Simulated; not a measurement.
**H_i (4-fold void) in MgS (F-43m), charge +1**

How does the lattice of MgS (F-43m) respond to H_i (4-fold void) at charge +1, and which states lie at the filling edge? The model is a cell of 54 host atoms with 1 H put in.

Method: plane-wave PAW DFT, PBEsol; relaxation and single points of a defect supercell at fixed charge in a uniform background.

## 1. Set-up

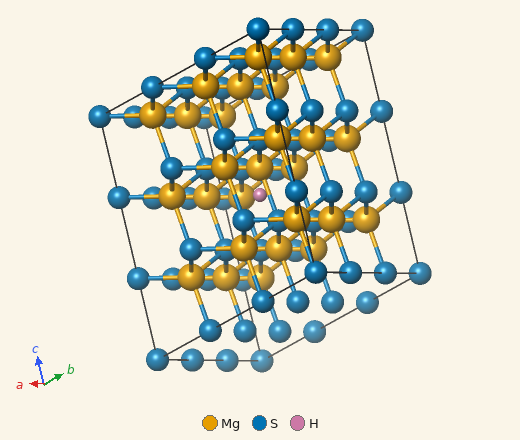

The cell as given, slightly off an axis (magnesium orange, sulfur blue, hydrogen pink). Bonds to atoms that aren't drawn are left out. Some periodic images of atoms are drawn too.

The cell holds 55 atoms: 27 Mg, 27 S and 1 H. Cell: a = 11.989 Å, b = 11.989 Å, c = 11.989 Å, α = 60.0°, β = 60.0°, γ = 60.0°. It derives from MgS (space group F-43m). Nearest the centre at fractional (0.250, 0.250, 0.917): H55 at 0.00 Å, Mg25 at 2.45 Å, Mg19 at 2.45 Å, Mg7 at 2.45 Å, Mg29 at 2.45 Å, S20 at 2.83 Å, S8 at 2.83 Å, S2 at 2.83 Å. The cell carries charge +1.

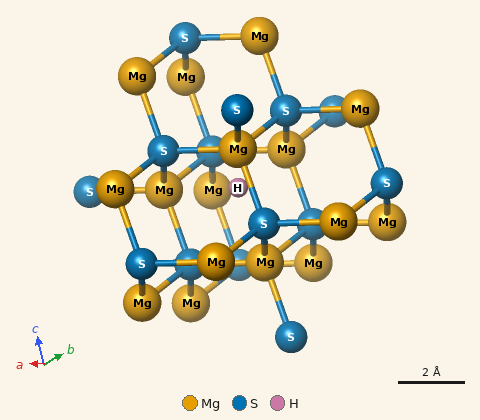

The atoms within 5 Å of the centre.

Structure file:

```xyz
55
Lattice="0.0000 8.4773 8.4773 8.4773 0.0000 8.4773 8.4773 8.4773 0.0000" Properties=species:S:1:pos:R:3 pbc="T T T"
Mg    0.0000    0.0000    0.0000
S     1.4129    1.4129    1.4129
Mg    2.8258    2.8258    0.0000
S     4.2386    4.2386    1.4129
Mg    5.6515    5.6515    0.0000
S     7.0644    7.0644    1.4129
Mg    2.8258    0.0000    2.8258
S     4.2386    1.4129    4.2386
Mg    5.6515    2.8258    2.8258
S     7.0644    4.2386    4.2386
Mg    8.4773    5.6515    2.8258
S     9.8902    7.0644    4.2386
Mg    5.6515    0.0000    5.6515
S     7.0644    1.4129    7.0644
Mg    8.4773    2.8258    5.6515
S     9.8902    4.2386    7.0644
Mg   11.3031    5.6515    5.6515
S    12.7159    7.0644    7.0644
Mg    0.0000    2.8258    2.8258
S     1.4129    4.2386    4.2386
Mg    2.8258    5.6515    2.8258
S     4.2386    7.0644    4.2386
Mg    5.6515    8.4773    2.8258
S     7.0644    9.8902    4.2386
Mg    2.8258    2.8258    5.6515
S     4.2386    4.2386    7.0644
Mg    5.6515    5.6515    5.6515
S     7.0644    7.0644    7.0644
Mg    8.4773    8.4773    5.6515
S     9.8902    9.8902    7.0644
Mg    5.6515    2.8258    8.4773
S     7.0644    4.2386    9.8902
Mg    8.4773    5.6515    8.4773
S     9.8902    7.0644    9.8902
Mg   11.3031    8.4773    8.4773
S    12.7159    9.8902    9.8902
Mg    0.0000    5.6515    5.6515
S     1.4129    7.0644    7.0644
Mg    2.8258    8.4773    5.6515
S     4.2386    9.8902    7.0644
Mg    5.6515   11.3031    5.6515
S     7.0644   12.7159    7.0644
Mg    2.8258    5.6515    8.4773
S     4.2386    7.0644    9.8902
Mg    5.6515    8.4773    8.4773
S     7.0644    9.8902    9.8902
Mg    8.4773   11.3031    8.4773
S     9.8902   12.7159    9.8902
Mg    5.6515    5.6515   11.3031
S     7.0644    7.0644   12.7159
Mg    8.4773    8.4773   11.3031
S     9.8902    9.8902   12.7159
Mg   11.3031   11.3031   11.3031
S    12.7159   12.7159   12.7159
H     9.8902    9.8902    4.2386
```

Screening for the image-charge correction: ε∞ = 4.14, ε0 = 6.69, from a response run on this crystal (DFPT, PBEsol) at that run's own cell.

The cell's shortest repeat is 12.0 Å.

## 2. Relaxation, PBEsol

Random displacements of about 0.03 Å break the site symmetry at the start, so that the relaxation can reach a distorted minimum if there is one. Forces are taken at the zone centre alone. The cell holds 1 electron fewer than the neutral one, with a uniform background that keeps it neutral on the whole.

Contents of qp1.relax_smeared/input.yaml:

```yaml
crystal:
  lattice:
    - [0.0, 2.8257662, 2.8257662]
    - [2.8257662, 0.0, 2.8257662]
    - [2.8257662, 2.8257662, 0.0]
  atoms:
    - { symbol: Mg, position: [0.0, 0.0, 0.0] }
    - { symbol: S, position: [0.25, 0.25, 0.25] }
  supercell: [3, 3, 3]
  defects: [{ interstitial: { symbol: H, position: [0.25, 0.25, 0.916667] } }]
total_charge: 1
basis:
  ecutwfc: 420
  xc_grid: 2
hamiltonian:
  xc: pbesol
kpoints:
  mp_grid: { grid: [1, 1, 1] }
scf:
  occupations: { method: fermi_dirac, width: 0.01 }
  max_iter: 60
output:
  forces: true
  charged_corrections: { epsilon: 4.14, static_epsilon: 6.69 }
relax:
  f_tol: 0.01
  max_steps: 80
  random_displacement: { amplitude: 0.03, seed: 7 }
checkpoint:
  write: "../qp1.relax_smeared.run"
  compress: false
  write_wavefunctions: true
  write_every: 100000
```

On the command line:

```bash
dft run input.yaml --threads 4 --pin off --max-ram 7536MiB --backend cpu --events-out ev --progress --plain --runs-dir out
```

Numbers of over 12 decimals in the logs are rounded to 6 here.

The log of the run:

```text
[... repeated set-up lines and file paths are left out, and long positions are rounded to six places ...]
Engine: dft, x86_64-unknown-linux-gnu
Pseudopotentials: kind: paw
Pseudopotential: Mg, paw, valence charge 10, recommended cutoff 420 eV (normal), Mg.paw
Pseudopotential: S, paw, valence charge 6, recommended cutoff 420 eV (normal), S.paw
Pseudopotential: H, paw, valence charge 1, recommended cutoff 420 eV (normal), H.paw
Functional definition: PBEsol
  exchange = pbesol_x
  correlation = pbesol_c
Crystal: 55 atoms, lattice volume = 1218.435 Å³
Basis set: ecut = 420 eV, 23589 PW (Γ), exchange–correlation on 162×162×162 points (8 copies of the dense FFT grid, shifted against one another)
Bands: 271, of which v1, the nominal top of the filled ones, is band 216 counted from 1 (215 counted from 0)
Symmetry: 1 space group operations
k-points: 1
Non-local potential: Mg, projectors of the file, l = 0: 3, l = 1: 2, l = 2: 1
Non-local potential: S, projectors of the file, l = 0: 2, l = 1: 2, l = 2: 2
Non-local potential: H, projectors of the file, l = 0: 2, l = 1: 1
PAW form: soft (Blöchl's): semilocal exchange-correlation on the pseudo side does not see the compensation charge
PAW frozen core: Mg, regenerated for the run's functional, and the local potential with it (the file was generated under x = pbe(κ = 0.804, μ = 0.219515), c = pbe(β = 0.066725))
PAW frozen core: S, regenerated for the run's functional, and the local potential with it (the file was generated under x = pbe(κ = 0.804, μ = 0.219515), c = pbe(β = 0.066725))
PAW one-centre angular grid: Mg, 110 points (default); XC on 64 Gauss nodes
PAW one-centre angular grid: S, 110 points (default); XC on 64 Gauss nodes
PAW one-centre angular grid: H, 110 points (default); XC on 64 Gauss nodes
Initial density: superposition of atomic densities (neutral atoms scaled as one to the charged cell's electrons: chi_scale 0, normalization atom), corrected by the library's trained network
Initial wavefunctions: pseudopotential atomic-orbital guess
Functional: x = pbesol(κ = 0.804, μ = 0.123457), c = pbesol(β = 0.046)
SCF iter   1: F=—  HF=-75609.336406 eV  |F-HF|=—  |Δ(HF+E_count)|=         —  Δρ=1.40e-2  dr2=6.52e0  ethr=1.77e-3  ⟨swp⟩=6.0  Hψ=1168  notcnv=0  defer=21
preconditioner: auto → Resta (q_TF=auto, 2.295 Å⁻¹)  ε∞=3.6  [insulator: Δε(μ)=1.684 eV  Ē_g=9.662 eV  σ=0.010 eV  W_gap=1.00  n_scr=258 (ndim 8)  ℏωp=15.6 eV  f_vac=0.019  D(μ)=0.00/eV (n_scr^D=0)  ε∞_Penn≈3.6]
SCF iter   2: F=—  HF=-75607.692838 eV  |F-HF|=—  |Δ(HF+E_count)|=    1.64e0  Δρ=4.85e-3  dr2=8.00e-1  ethr=1.51e-3  ⟨swp⟩=3.0  Hψ=402  notcnv=0  defer=47
SCF iter   3: F=—  HF=-75607.925759 eV  |F-HF|=—  |Δ(HF+E_count)|=   2.33e-1  Δρ=1.49e-2  dr2=7.32e0  ethr=1.85e-4  ⟨swp⟩=3.0  Hψ=405  notcnv=0  defer=48  recentre
SCF iter   4: F=—  HF=-75607.780532 eV  |F-HF|=—  |Δ(HF+E_count)|=   1.45e-1  Δρ=5.89e-3  dr2=1.28e0  ethr=1.85e-4  ⟨swp⟩=3.0  Hψ=407  notcnv=0  defer=47
SCF iter   5: F=—  HF=-75607.596438 eV  |F-HF|=—  |Δ(HF+E_count)|=   1.84e-1  Δρ=4.07e-3  dr2=6.49e-1  ethr=1.85e-4  ⟨swp⟩=3.0  Hψ=401  notcnv=0  defer=47
SCF iter   6: F=—  HF=-75607.527733 eV  |F-HF|=—  |Δ(HF+E_count)|=   6.87e-2  Δρ=3.37e-3  dr2=4.18e-1  ethr=1.50e-4  ⟨swp⟩=2.0  Hψ=225  notcnv=0  defer=47
SCF iter   7: F=—  HF=-75607.596496 eV  |F-HF|=—  |Δ(HF+E_count)|=   6.88e-2  Δρ=1.30e-2  dr2=6.03e0  ethr=9.68e-5  ⟨swp⟩=3.0  Hψ=404  notcnv=0  defer=48  recentre
SCF iter   8: F=—  HF=-75607.500481 eV  |F-HF|=—  |Δ(HF+E_count)|=   9.60e-2  Δρ=2.61e-3  dr2=2.46e-1  ethr=9.68e-5  ⟨swp⟩=2.0  Hψ=305  notcnv=0  defer=48
SCF iter   9: F=—  HF=-75607.490841 eV  |F-HF|=—  |Δ(HF+E_count)|=   9.64e-3  Δρ=5.33e-4  dr2=1.07e-2  ethr=5.70e-5  ⟨swp⟩=1.0  Hψ=312  notcnv=0  defer=48
SCF iter  10: F=—  HF=-75607.492154 eV  |F-HF|=—  |Δ(HF+E_count)|=   1.31e-3  Δρ=1.45e-3  dr2=7.36e-2  ethr=2.48e-6  ⟨swp⟩=1.0  Hψ=223  notcnv=0  defer=48
SCF iter  11: F=—  HF=-75607.491083 eV  |F-HF|=—  |Δ(HF+E_count)|=   1.07e-3  Δρ=1.04e-3  dr2=3.83e-2  ethr=2.48e-6  ⟨swp⟩=2.0  Hψ=224  notcnv=0  defer=48
SCF iter  12: F=—  HF=-75607.490609 eV  |F-HF|=—  |Δ(HF+E_count)|=   4.74e-4  Δρ=1.77e-4  dr2=1.11e-3  ethr=2.48e-6  ⟨swp⟩=1.0  Hψ=223  notcnv=0  defer=48
SCF iter  13: F=—  HF=-75607.491484 eV  |F-HF|=—  |Δ(HF+E_count)|=   8.75e-4  Δρ=3.02e-5  dr2=3.16e-5  ethr=2.58e-7  ⟨swp⟩=1.0  Hψ=223  notcnv=0  defer=48
SCF iter  14: F=-75607.491482 eV  HF=-75607.491483 eV  |F-HF|=1.21e-6  |Δ(HF+E_count)|=   5.77e-7  Δρ=6.69e-6  dr2=1.47e-6  ethr=5.79e-10  ⟨swp⟩=2.0  Hψ=686  notcnv=0
SCF 1 converged in 14 iterations: F = -75607.491482 eV  dr2 = 1.47e-6
  greatest PAW one-centre occupation: 1.000 electrons in one spin orbital (limit 2), on the Mg atom at site 22 (counted from 0), in its partial waves of l = 0
relax step   1: F+E_penalty+E_count = -75607.49148214 eV  Δ(F+E_penalty+E_count) = +0.000e0 eV  max|allowed force component| = 4.124e-1 eV/Å  Δτ_max = 0.0000 Å  (14 SCF iters, dr2 threshold 2.50e-6 eV, accepted)
[... the SCF cycles and remarks between the steps are left out from here to the last step ...]
relax step   2: F+E_penalty+E_count = -75607.76916475 eV  Δ(F+E_penalty+E_count) = -2.777e-1 eV  max|allowed force component| = 4.726e-1 eV/Å  Δτ_max = 0.1579 Å  (11 SCF iters, dr2 threshold 1.06e-5 eV, accepted)
relax step   3: F+E_penalty+E_count = -75608.00930437 eV  Δ(F+E_penalty+E_count) = -2.401e-1 eV  max|allowed force component| = 9.738e-1 eV/Å  Δτ_max = 0.1951 Å  (6 SCF iters, dr2 threshold 1.40e-5 eV, accepted)
relax step   4: F+E_penalty+E_count = -75608.33853276 eV  Δ(F+E_penalty+E_count) = -3.292e-1 eV  max|allowed force component| = 1.598e0 eV/Å  Δτ_max = 0.1952 Å  (5 SCF iters, dr2 threshold 1.00e-4 eV, accepted)
relax step   5: F+E_penalty+E_count = -75608.64578445 eV  Δ(F+E_penalty+E_count) = -3.073e-1 eV  max|allowed force component| = 1.989e0 eV/Å  Δτ_max = 0.2000 Å  (5 SCF iters, dr2 threshold 1.00e-4 eV, accepted)
relax step   6: F+E_penalty+E_count = -75609.02867380 eV  Δ(F+E_penalty+E_count) = -3.829e-1 eV  max|allowed force component| = 2.307e0 eV/Å  Δτ_max = 0.2000 Å  (4 SCF iters, dr2 threshold 1.00e-4 eV, accepted)
relax step   7: F+E_penalty+E_count = -75609.84404169 eV  Δ(F+E_penalty+E_count) = -8.154e-1 eV  max|allowed force component| = 2.110e0 eV/Å  Δτ_max = 0.1949 Å  (4 SCF iters, dr2 threshold 1.00e-4 eV, accepted)
relax step   8: F+E_penalty+E_count = -75609.97488199 eV  Δ(F+E_penalty+E_count) = -1.308e-1 eV  max|allowed force component| = 4.155e0 eV/Å  Δτ_max = 0.1973 Å  (4 SCF iters, dr2 threshold 1.00e-4 eV, accepted)
relax step   9: F+E_penalty+E_count = -75610.32930146 eV  Δ(F+E_penalty+E_count) = -3.544e-1 eV  max|allowed force component| = 3.944e-1 eV/Å  Δτ_max = 0.1934 Å  (5 SCF iters, dr2 threshold 1.00e-4 eV, accepted)
relax step  10: F+E_penalty+E_count = -75610.37241252 eV  Δ(F+E_penalty+E_count) = -4.311e-2 eV  max|allowed force component| = 4.120e-1 eV/Å  Δτ_max = 0.2000 Å  (5 SCF iters, dr2 threshold 9.72e-6 eV, accepted)
relax step  11: F+E_penalty+E_count = -75610.40400304 eV  Δ(F+E_penalty+E_count) = -3.159e-2 eV  max|allowed force component| = 3.649e-1 eV/Å  Δτ_max = 0.1950 Å  (5 SCF iters, dr2 threshold 1.06e-5 eV, accepted)
relax step  12: F+E_penalty+E_count = -75610.43712255 eV  Δ(F+E_penalty+E_count) = -3.312e-2 eV  max|allowed force component| = 1.848e-1 eV/Å  Δτ_max = 0.2000 Å  (4 SCF iters, dr2 threshold 1.00e-4 eV, accepted)
relax step  13: F+E_penalty+E_count = -75610.46153826 eV  Δ(F+E_penalty+E_count) = -2.442e-2 eV  max|allowed force component| = 4.276e-2 eV/Å  Δτ_max = 0.2000 Å  (5 SCF iters, dr2 threshold 8.75e-6 eV, accepted)
relax step  14: F+E_penalty+E_count = -75610.47204920 eV  Δ(F+E_penalty+E_count) = -1.051e-2 eV  max|allowed force component| = 2.462e-2 eV/Å  Δτ_max = 0.1913 Å  (7 SCF iters, dr2 threshold 1.14e-7 eV, accepted)
relax step  15: F+E_penalty+E_count = -75610.46905663 eV  Δ(F+E_penalty+E_count) = +2.993e-3 eV  max|allowed force component| = 2.180e-1 eV/Å  Δτ_max = 0.1951 Å  (6 SCF iters, rejected (line search))
relax step  16: F+E_penalty+E_count = -75610.47356261 eV  Δ(F+E_penalty+E_count) = -1.513e-3 eV  max|allowed force component| = 1.015e-2 eV/Å  Δτ_max = 0.0765 Å  (6 SCF iters, accepted)
relax step  17: F+E_penalty+E_count = -75610.47327432 eV  Δ(F+E_penalty+E_count) = +2.883e-4 eV  max|allowed force component| = 4.229e-2 eV/Å  Δτ_max = 0.0758 Å  (6 SCF iters, rejected (line search))
relax step  18: F+E_penalty+E_count = -75610.47378037 eV  Δ(F+E_penalty+E_count) = -2.178e-4 eV  max|allowed force component| = 2.026e-3 eV/Å  Δτ_max = 0.0293 Å  (5 SCF iters, accepted)
SCF iter   1: F=—  HF=-75610.473126 eV  |F-HF|=—  |Δ(HF+E_count)|=         —  Δρ=2.41e-4  dr2=3.26e-4  ethr=8.17e-7  ⟨swp⟩=6.0  Hψ=761  notcnv=0  defer=45
SCF iter   2: F=—  HF=-75610.473127 eV  |F-HF|=—  |Δ(HF+E_count)|=   8.76e-7  Δρ=1.29e-4  dr2=9.58e-5  ethr=7.56e-8  ⟨swp⟩=2.0  Hψ=418  notcnv=0  defer=45
SCF iter   3: F=—  HF=-75610.473807 eV  |F-HF|=—  |Δ(HF+E_count)|=   6.80e-4  Δρ=9.33e-6  dr2=1.56e-6  ethr=2.22e-8  ⟨swp⟩=2.0  Hψ=393  notcnv=0  defer=45
SCF iter   4: F=—  HF=-75610.473808 eV  |F-HF|=—  |Δ(HF+E_count)|=   2.73e-7  Δρ=3.48e-6  dr2=2.26e-7  ethr=3.62e-10  ⟨swp⟩=3.0  Hψ=414  notcnv=0  defer=45
SCF iter   5: F=-75610.473808 eV  HF=-75610.473808 eV  |F-HF|=2.65e-9  |Δ(HF+E_count)|=   5.79e-8  Δρ=7.18e-7  dr2=1.09e-8  ethr=2.31e-11  ⟨swp⟩=5.0  Hψ=800  notcnv=0
SCF 19 converged in 5 iterations: F = -75610.473808 eV  dr2 = 1.09e-8
relax step  19: F+E_penalty+E_count = -75610.47380756 eV  Δ(F+E_penalty+E_count) = -2.719e-5 eV  max|allowed force component| = 4.227e-3 eV/Å  Δτ_max = 0.0189 Å  (5 SCF iters, accepted)
NSCF: frozen V_eff on 1 k-points
the band table was solved once a step of the walk had ended and its energy, with any forces and stress, was formed, with the checks that follow a solve (1100 applications of the Hamiltonian). They found nothing against the state; [...]
SCF converged after 5 iterations
Free energy (F): -75610.473808 eV
Harris-Foulkes:  -75610.473808 eV  (|F-HF|=2.65e-9)
Internal energy: -75610.473808 eV  (E = F + TS)
E sigma→0 (E₀):  -75610.473808 eV
Fermi energy:    4.813097 eV
--- Per-component energies (eV) ---
  E_band       = -9935.034989
  E_kinetic    = 4982.570589
  E_local      = -50881.415583  (includes V_loc(G=0)·N_el)
  E_nonlocal   = 3358.407669
  E_hartree    = 18428.045540
  E_xc         = -3395.240909
  E_vxc        = -3396.756505  (∫ρ·V_xc dr)
  E_paw        = -23366.184047  (= ΣΔE_a)
  E_vpaw       = -853.931056  (= ΣTr[D̂ρ^β])
  E_aug_tail   = -0.001154  (compensation charges beyond the density's cutoff)
  E_ewald      = -24739.917826
  E_core_change = 3.261912  (= ΣΔE_core)
  E_smearing   = -0.000000  (= −TS)
  E_closure    = -0.000000  (closes the sum)
  E_deformation_potential = 10.557443  (in the stress; not in F)
  Σ components = -75610.473808   (vs F -75610.473808, Δ=0.00e0)
--- Forces (eV/Å), atoms counted from 1 ---
  atom   1  Mg     0.00011588     0.00019582     0.00079821
  atom   2  S     -0.00000001    -0.00031741    -0.00000073
  [... 4 atoms left out ...]
  atom   7  Mg    -0.00066461     0.00011622    -0.00002007
  atom   8  S      0.00115008     0.00034989     0.00058280
  [... 10 atoms left out ...]
  atom  19  Mg    -0.00110061    -0.00125651     0.00082110
  atom  20  S      0.00023516     0.00056523    -0.00044479
  [... 3 atoms left out ...]
  atom  24  S      0.00366865    -0.00371965    -0.00385278
  atom  25  Mg    -0.00110168    -0.00016435    -0.00029440
  [... 3 atoms left out ...]
  atom  29  Mg    -0.00101396     0.00121301    -0.00062524
  atom  30  S      0.00037146    -0.00020214     0.00033965
  [... 24 atoms left out ...]
  atom  55  H     -0.00379939     0.00422736     0.00369134
  max |Σ_I F_I| component: 2.20e-5 eV/Å
--- Charged-cell corrections in eV (Makov–Payne, q = +1.000 e, ε = 6.690) ---
  F (periodic)     = -75610.473808  (uncorrected; the corrections below are reported, never added to it)
  E_corr1          = +0.291028  (monopole, q²α_M/2εL)
  F Makov-Payne    = -75610.182780  (F + E_corr1; no measured alignment; for a localised charge, not one spread in a band: unchecked)
  no potential alignment in this run, which stands beside a crystal: run the host's input off dft write-host-input, and read the two finished runs by dft place-levels (neither reads a slab, a wire or a sheet, whose cell leaves a vacuum)
--- Band table (eV) ---
  k-point 0: bands = ["-70.8905", "-70.4426", "-70.4422", "-70.4418", [... 263 left out ...] "10.9466", "10.9802", "10.9803", "10.9894"]
--- Relaxed structure (19 steps of the walk, 17 accepted, 0 SCFs on fresh bases) ---
  F+E_penalty+E_count = -75610.47380756 eV   max|allowed force component| = 4.227e-3 eV/Å
  atoms:
    - { symbol: Mg, position: [-0.001135, -8.795925053828584e-5, 0.003594] }
    - { symbol: S, position: [0.082374, 0.086305, 0.084587] }
    [... 4 atoms left out ...]
    - { symbol: Mg, position: [-0.001147, 0.337198, 0.003602] }
    - { symbol: S, position: [0.083696, 0.418929, 0.085333] }
    [... 10 atoms left out ...]
    - { symbol: Mg, position: [0.329443, -0.005717, 0.021587] }
    - { symbol: S, position: [0.417708, 0.086288, 0.086224] }
    [... 3 atoms left out ...]
    - { symbol: S, position: [0.380692, 0.097510, 0.763866] }
    - { symbol: Mg, position: [0.332585, 0.336546, 0.002932] }
    [... 3 atoms left out ...]
    - { symbol: Mg, position: [0.329458, 0.355232, 0.660640] }
    - { symbol: S, position: [0.417712, 0.419848, 0.752672] }
    [... 24 atoms left out ...]
    - { symbol: H, position: [0.240791, 0.144185, 0.810344] }
```

The job ended after 68 s (4 threads of Intel Xeon Platinum 8488C (Sapphire Rapids), shared host; peak memory 1.4 GiB).

The steps of the relaxation:

| step | energy less that of the first step (eV) | largest force component (eV/Å) |
| --- | --- | --- |
| 1 | 0.0000 | 0.4124 |
| 2 | -0.2777 | 0.4726 |
| 3 | -0.5178 | 0.9738 |
| 4 | -0.8471 | 1.5980 |
| 5 | -1.1543 | 1.9891 |
| 6 | -1.5372 | 2.3072 |
| 7 | -2.3526 | 2.1099 |
| 8 | -2.4834 | 4.1554 |
| 9 | -2.8378 | 0.3944 |
| 10 | -2.8809 | 0.4120 |
| 11 | -2.9125 | 0.3649 |
| 12 | -2.9456 | 0.1848 |
| 13 | -2.9701 | 0.0428 |
| 14 | -2.9806 | 0.0246 |
| 15 | -2.9776 | 0.2180 |
| 16 | -2.9821 | 0.0102 |
| 17 | -2.9818 | 0.0423 |
| 18 | -2.9823 | 0.0020 |
| 19 | -2.9823 | 0.0042 |

Relaxation steps 15, 17 were tried and not accepted.

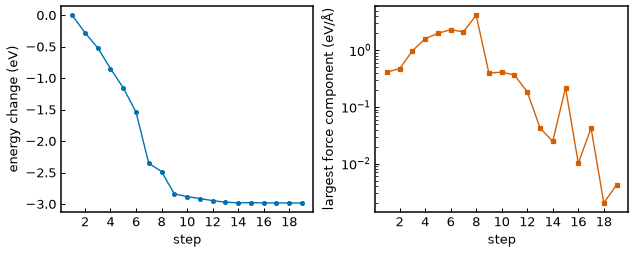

Energy and largest force along the relaxation.

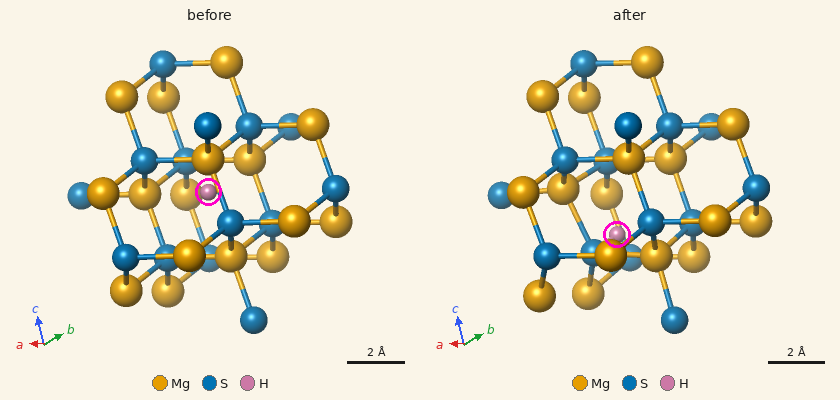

Before and after: the atoms that start within 5 Å of the centre. H55, which moves most, is ringed if it is among them.

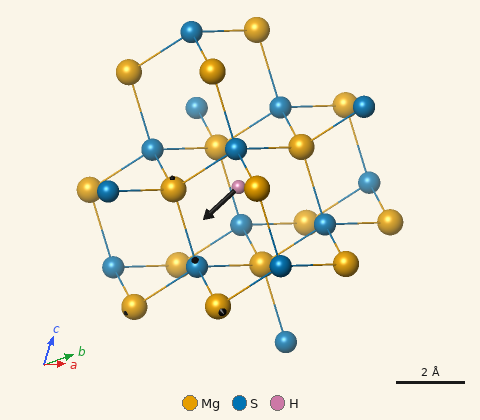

Displacements in the relaxation from the typed sites near the centre, scaled, the mean shift taken out; the longest in the cell stands for 2.27 Å.

The atoms that moved most (Å, from the sites as typed, ahead of the random displacement, the mean shift of all atoms taken out):

| atom | dx | dy | dz | length |
| --- | --- | --- | --- | --- |
| H55 | -1.801 | -0.976 | -0.974 | 2.268 |
| Mg41 | -0.225 | 0.277 | 0.276 | 0.451 |
| S24 | 0.235 | -0.184 | -0.184 | 0.350 |
| Mg29 | 0.132 | -0.080 | 0.154 | 0.218 |
| Mg19 | 0.132 | 0.154 | -0.080 | 0.218 |
| Mg23 | -0.103 | -0.080 | -0.080 | 0.153 |
| S42 | 0.069 | 0.026 | 0.026 | 0.079 |
| Mg45 | 0.046 | 0.008 | 0.053 | 0.071 |

The largest force component ends at 0.0042 eV/Å, within the tolerance of 0.01 eV/Å. The energy fell by 2.98 eV, counted from the randomly displaced start.

Neighbours of H55 at the end:

| atom | distance (Å) |
| --- | --- |
| S24 | 1.369 |
| Mg23 | 2.644 |
| Mg29 | 2.645 |
| Mg19 | 2.646 |
| S6 | 2.770 |
| S12 | 2.771 |
| S2 | 2.773 |
| Mg11 | 3.324 |
| Mg1 | 3.326 |
| Mg7 | 3.326 |

Among the atoms that came to bonding distance: S24–H55 1.37 Å (from 2.83).

(Continued in part 2 of 2.)

[Logs are printed without paths, hosts, clocks, repeated set-up lines and the standing remarks that a program may print on its own settings, such as how far it seeks lower states.]

[Hosts, paths, dates, database ids (printed as entryN), source tags and the programs' standing remarks are cut or masked in the printed files.]

[A defect's name tells the site on which it was built; relaxed atoms can leave that site.]

[For some hosts the program warned that the k-mesh of the response run may be too coarse for force constants and the static dielectric constant; such warnings are not shown here.]
